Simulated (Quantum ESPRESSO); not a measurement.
# Which axis? Three views of Al₂ZnSe₄

Al₂ZnSe₄, tetragonal, space group I4̄ (No. 82), with a = 5.449 Å and c = 10.719 Å. Cell and atoms were relaxed with LDA in Quantum ESPRESSO.

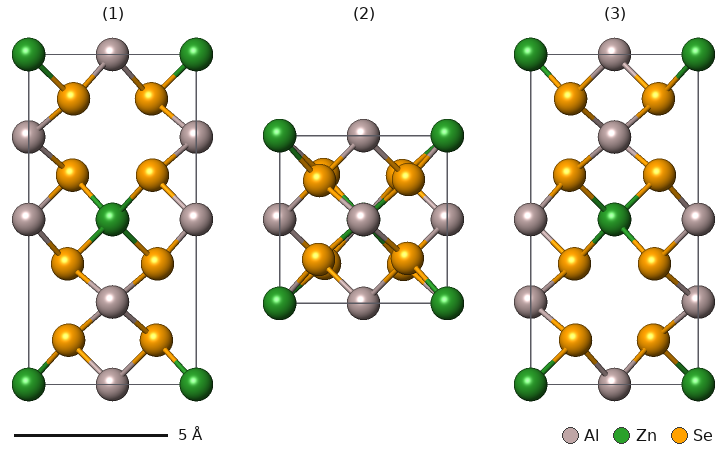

## Questions

1. Which panel looks down c?

## Answers

1. Panel (2). Down c the outline of a tetragonal cell is a square, 5.45 Å on a side. The other two show rectangles of 5.45 by 10.72 Å.

Atoms that lie behind one another merge in such a view: the 27 balls drawn show at 20 places down a, 20 places down b and 17 places down c.

The run (Quantum ESPRESSO's pw.x, cell relaxation, LDA, Al2ZnSe4, 7 atoms, k-mesh 6×6×6, cutoff 612.3 eV) took 10 min on 4 MPI ranks of Arm Neoverse V1, shared host.

[This study's Quantum ESPRESSO runs used version 7.5.]
